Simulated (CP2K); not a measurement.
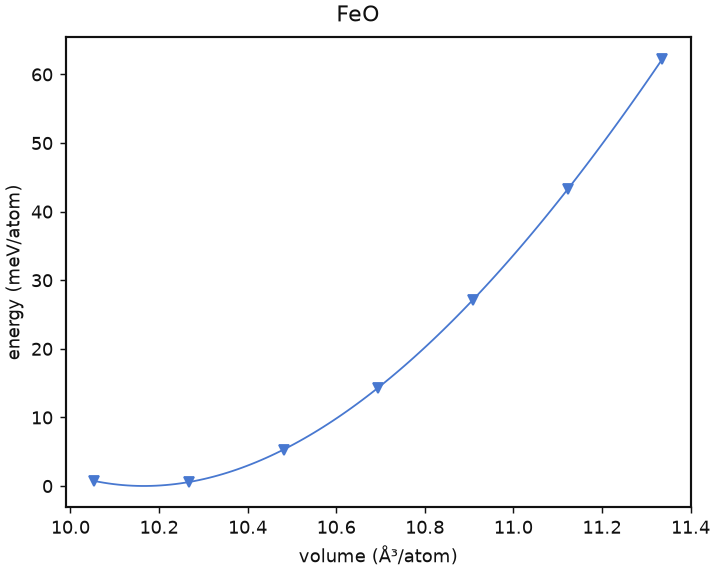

The plot gives the computed energy against volume for FeO, space group I4/mmm (No. 139).

Starting cell:
```yaml
crystal:
  lattice:
    - [3.07799, 0.00000, 0.00000]
    - [-0.25762, 3.06719, 0.00000]
    - [-1.41018, -1.53359, 2.26572]
  atoms:
    - { symbol: Fe, position: [0.00000, 0.00000, 0.00000] }
    - { symbol: O, position: [0.50000, 0.50000, 0.00000] }
```

Computed with CP2K 2026.2: DFT in Gaussian orbitals with a plane-wave density, collinear spins; energies at scaled volumes of the given cell, shape and fractions fixed, counted from the fit's minimum, third-order Birch-Murnaghan fit. Level: PBE, collinear spin.

k mesh 12×12×12; occupations Fermi–Dirac; smearing width 0.05 eV; potentials GTH PBE with UZH TZVP basis; density cutoff 8163 eV; program settings ngrids 4, basis sets Fe TZVP-MOLOPT-PBE-GTH-q16, basis sets O TZVP-MOLOPT-PBE-GTH-q6, cutoff ry 600 Ry, rel cutoff ry 60 Ry.

From this curve and the settings, what does the calculation give for the pressure at the same points?

The pressure falls from 2.04 GPa at volume 10.05 Å³/atom to −15.34 GPa at 11.34 Å³/atom, and changes sign near 10.17 Å³/atom.

| volume (Å³/atom) | pressure (GPa) |
| --- | --- |
| 10.05 | 2.04 |
| 10.27 | −1.79 |
| 10.48 | −5.20 |
| 10.70 | −8.24 |
| 10.91 | −10.92 |
| 11.12 | −13.26 |
| 11.34 | −15.34 |

Keep in mind: shape and atomic fractions are frozen while scaling, which makes layered, chain and framework solids too stiff.

The PBE equation of state behind this (2 atoms in its input) took 28 min (wall time) on one thread of Intel Xeon 6975P-C (Granite Rapids). The host was shared with other jobs.
